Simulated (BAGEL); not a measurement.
# AlCl (aluminium monochloride) at B3LYP/aug-cc-pVTZ (density fitting with qzvpp-jkfit)

What is the energy change on altering one bond length of AlCl (aluminium monochloride) at B3LYP/aug-cc-pVTZ (density fitting with qzvpp-jkfit)? 

The results are computed with BAGEL 1.2.2.

3 further runs of the same task are left out: 3 set aside as unsound or not needed.

**What is known from experiment.**

For the free AlCl molecule, ultraviolet absorption in laser-ablated gas cooled by helium puts the A¹Π(v′=0) ← X¹Σ⁺(v=0) Q branch of Al³⁵Cl, a peak of overlapping lines, at 38237.4877 ± 0.0005 cm⁻¹ [1]. Laser-induced fluorescence in a cryogenic buffer-gas beam used the same Q transitions, at a nominal wavelength of 261.5 nm [2]. A Dunham fit to the absorption data, which cover only the 0–0 and 1–1 bands, gives a minimum-to-minimum energy Tₑ of 38253.22 ± 0.02 cm⁻¹ [1]. The Q-branch peak lies about 16 cm⁻¹ below this, chiefly because the zero-point energy is smaller in the A state.

For the A state, the fit gives harmonic frequencies ωₑ of 452.54 ± 0.05 cm⁻¹ (Al³⁵Cl) and 447.19 ± 0.05 cm⁻¹ (Al³⁷Cl) [1]; anharmonicity puts the fundamentals about 11 cm⁻¹ lower. The rotational constants Bₑ are 0.24535 ± 0.00002 and 0.23958 ± 0.00002 cm⁻¹, respectively [1]. The equilibrium bond length is reported as 2.1220 Å [1], but Bₑ implies a bond about 0.002 Å longer, so the third decimal is doubtful.

For the a³Π₁ state, two experimental Tₑ values quoted from earlier work are 24593.84 and 24855.46 cm⁻¹ [1]. Their difference is close to the zero-point energy of the triplet state, so the higher value may refer to its v=0 level, counted from the ground-state minimum, rather than to its own minimum. The same two experiments give a³Π₁–a³Π₀ splittings of 65.84 and 62.36 cm⁻¹, and a³Π₂–a³Π₁ splittings of 64.16 and 64.29 cm⁻¹ [1]; the spread is thus much larger for the lower interval.

Sources

[1] "Spectroscopy on the $A^1\Pi \leftarrow X^1\Sigma^+$ Transition of Buffer-Gas Cooled AlCl" (2021, arXiv:2105.01211)
[2] "Low Duty Cycle Pulsed UV Technique for Spectroscopy of Aluminum Monochloride" (2024, arXiv:2406.03483)

The runs below aren't set against these values.

**1. Starting point**

AlCl has 2 atoms, charge 0, and is taken as a singlet. SMILES: `[Al][Cl]`. Geometry: the measured bond length.

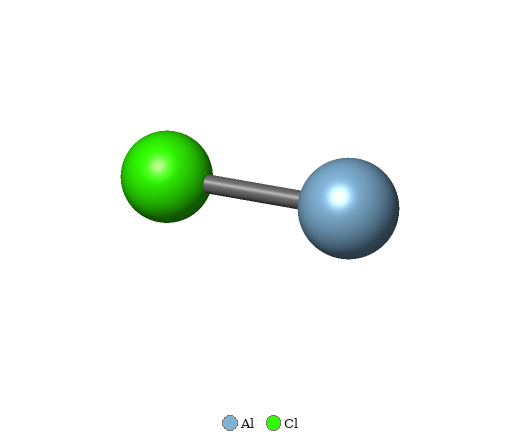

Viewed from a chosen angle; aluminium light blue, chlorine green.

**2. The energy at B3LYP/aug-cc-pVTZ (density fitting with qzvpp-jkfit)**

Contents of dft.json:

```json
{ "bagel" : [

{
  "title" : "molecule",
  "basis" : "aug-cc-pvtz.json",
  "df_basis" : "qzvpp-jkfit",
  "angstrom" : "true",
  "geometry" : [
    { "atom" : "Al", "xyz" : [       0.000000,       0.000000,       0.000000 ] },
    { "atom" : "Cl", "xyz" : [       0.000000,       0.000000,       2.130113 ] }
  ]
},

{ "title" : "ks", "xc_func" : "b3lyp" },

{ "title" : "print", "file" : "orbitals.molden", "orbitals" : "true" }

]}
```

The basis set aug-cc-pVTZ is read from a file made from the Basis Set Exchange's data (not shown).

The run is started by

```console
BAGEL_NUM_THREADS=1 BAGEL dft.json > dft.out
```

Log:

```text
* using 1 threads per process

  ===============================================================
  ===============================================================

  *** Geometry ***

  { "atom" : "Al", "xyz" : [      0.000000,      0.000000,      0.000000 ] },
  { "atom" : "Cl", "xyz" : [      0.000000,      0.000000,      4.025330 ] },

  Number of auxiliary basis functions:      256

  Since a DF basis is specified, we compute 2- and 3-index integrals:
    o Being stored without compression. Storage requirement is 0.020 GB

  Number of basis functions:      100
  Number of electrons      :       30

    * METHOD: MOLECULE                             0.09

  *** Kohn-Sham DFT ***

    * Removing 1867 points whose weight is below 1.00e-10
    * Grid points: 27945

  === Nuclear Repulsion ===
    54.9023284483

       - DIIS with orbital gradients will be used.

  === KS iteration (b3lyp / aug-cc-pvtz.json) ===
      0       -673.79357902          0.09790861           0.12
      1       -685.09098174          0.13499259           0.09
      2       -693.72942524          0.07712459           0.08
      3       -699.04666629          0.07784692           0.08
      4       -702.60607474          0.01625817           0.08
      5       -702.58213229          0.01990766           0.08
      6       -702.68841698          0.01157482           0.08
      7       -702.74073101          0.00464850           0.08
      8       -702.75009910          0.00086753           0.08
      9       -702.75041952          0.00005036           0.08
     10       -702.75042150          0.00000690           0.08
     11       -702.75042153          0.00000220           0.08
     12       -702.75042153          0.00000049           0.08
     13       -702.75042153          0.00000007           0.08
     14       -702.75042153          0.00000002           0.08
     15       -702.75042153          0.00000000           0.08
    * SCF iteration converged.

    * Permanent dipole moment:
           (    0.000000,     0.000000,     0.626158) a.u.

    * METHOD: KS                                   1.50

    * METHOD: PRINT                                0.03

  ===============================================================
```

Run time: 1.8 s. Hardware: 1 thread of Arm Neoverse V1, shared host; peak memory 0.17 GiB.

**3. The distorted shape, same level**

Contents of calc.json:

```json
{ "bagel": [

{
  "title": "molecule",
  "basis": "aug-cc-pvtz.json",
  "df_basis": "qzvpp-jkfit",
  "angstrom": true,
  "geometry": [
    { "atom": "Al", "xyz": [       0.000000,       0.000000,      -1.065087 ] },
    { "atom": "Cl", "xyz": [       0.000000,       0.000000,       2.130113 ] }
  ]
},

{
  "title": "ks",
  "xc_func": "b3lyp"
},

{
  "title": "print",
  "file": "orbitals.molden",
  "orbitals": true
}

]}
```

The basis set aug-cc-pVTZ is read from a file made from the Basis Set Exchange's data (not shown).

The run is started by

```console
BAGEL_NUM_THREADS=1 BAGEL calc.json > calc.out
```

Log:

```text
* using 1 threads per process

  ===============================================================
  ===============================================================

  *** Geometry ***

  { "atom" : "Al", "xyz" : [      0.000000,      0.000000,     -2.012723 ] },
  { "atom" : "Cl", "xyz" : [      0.000000,      0.000000,      4.025330 ] },

  Number of auxiliary basis functions:      256

  Since a DF basis is specified, we compute 2- and 3-index integrals:
    o Being stored without compression. Storage requirement is 0.020 GB

  Number of basis functions:      100
  Number of electrons      :       30

    * METHOD: MOLECULE                             0.09

  *** Kohn-Sham DFT ***

    * Removing 1328 points whose weight is below 1.00e-10
    * Grid points: 28484

  === Nuclear Repulsion ===
    36.6012029163

       - DIIS with orbital gradients will be used.

  === KS iteration (b3lyp / aug-cc-pvtz.json) ===
      0       -673.49361249          0.08511879           0.11
      1       -684.34964709          0.11926871           0.09
      2       -625.17777790          0.14135834           0.08
      3       -688.21519620          0.07159063           0.08
      4       -699.92134877          0.03732856           0.08
      5       -702.43383057          0.02139282           0.08
      6       -702.62433907          0.00909218           0.08
      7       -702.63773229          0.00714808           0.08
      8       -702.66640437          0.00452017           0.08
      9       -702.67115221          0.00389981           0.08
     10       -702.68272070          0.00023030           0.08
     11       -702.68276691          0.00002470           0.08
     12       -702.68276728          0.00000759           0.08
     13       -702.68276733          0.00000080           0.08
     14       -702.68276733          0.00000025           0.08
     15       -702.68276733          0.00000013           0.08
     16       -702.68276733          0.00000008           0.08
     17       -702.68276733          0.00000000           0.08
    * SCF iteration converged.

    * Permanent dipole moment:
           (    0.000000,     0.000000,     3.345801) a.u.

    * METHOD: KS                                   1.63

    * METHOD: PRINT                                0.03

  ===============================================================
```

It took 1.9 s on 1 thread of Arm Neoverse V1, shared host; peak memory 0.17 GiB.

**4. Results**

At B3LYP/aug-cc-pVTZ (density fitting with qzvpp-jkfit):

```
                                                           quantity          value
                                          first shape: total energy  -702.75042 Eh
                                         first shape: dipole moment         1.59 D
                                           first shape: HOMO energy       -6.84 eV
                                           first shape: LUMO energy       -1.84 eV
                                         first shape: HOMO–LUMO gap        5.00 eV
                                      distorted shape: total energy  -702.68277 Eh
                                     distorted shape: dipole moment         8.50 D
                                       distorted shape: HOMO energy       -6.48 eV
                                       distorted shape: LUMO energy       -3.29 eV
                                     distorted shape: HOMO–LUMO gap        3.19 eV
energy change with the Al1–Cl2 bond stretched from 2.130 to 3.195 Å       1.841 eV
```

In words: With the Al1–Cl2 bond stretched from 2.130 to 3.195 Å the energy rises by 1.84 eV (178 kJ/mol). The first shape isn't relaxed at this level, so the change isn't measured from a minimum.
